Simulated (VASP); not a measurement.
# Atomic motion in the optical modes of BiTeBr

BiTeBr (space group P3m1, No. 156). The arrows show how the atoms move in two of the vibrations at the zone centre; half a period later all arrows turn round. Modes computed with PBEsol in VASP, at the computed lattice constants.

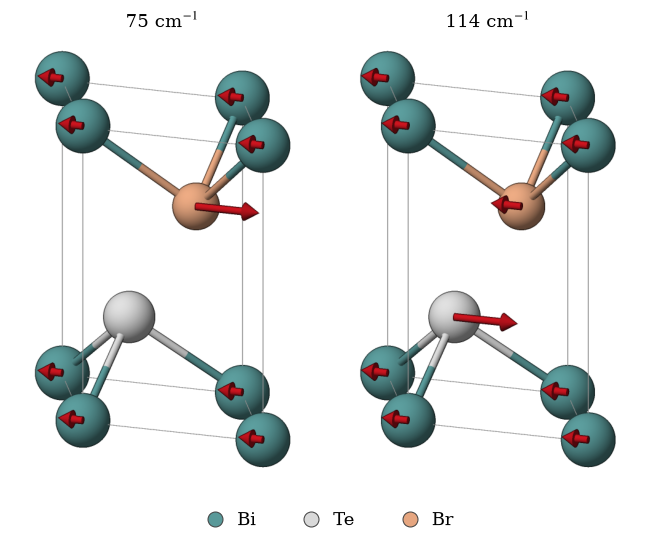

The mode at 75 cm⁻¹ is twofold, so the motion can also point elsewhere; in it Br has 71 % of the kinetic energy. It absorbs infrared light. The mode at 114 cm⁻¹ is twofold, so the motion can also point elsewhere; in it Te has 69 % of the kinetic energy. The electric field that a polar vibration sets up near the zone centre splits off a longitudinal mode at a higher frequency, which isn't drawn here.

Its layers are held together partly by dispersion forces, which PBEsol leaves out, so spacings and soft modes between them are uncertain.

Run time: 18 min on 4 MPI ranks of AMD EPYC 7R43 (Zen 3), shared host (VASP, DFPT phonons and dielectric response, PBEsol, BiTeBr, 3 atoms, k-mesh 8×8×6, cutoff 450 eV).
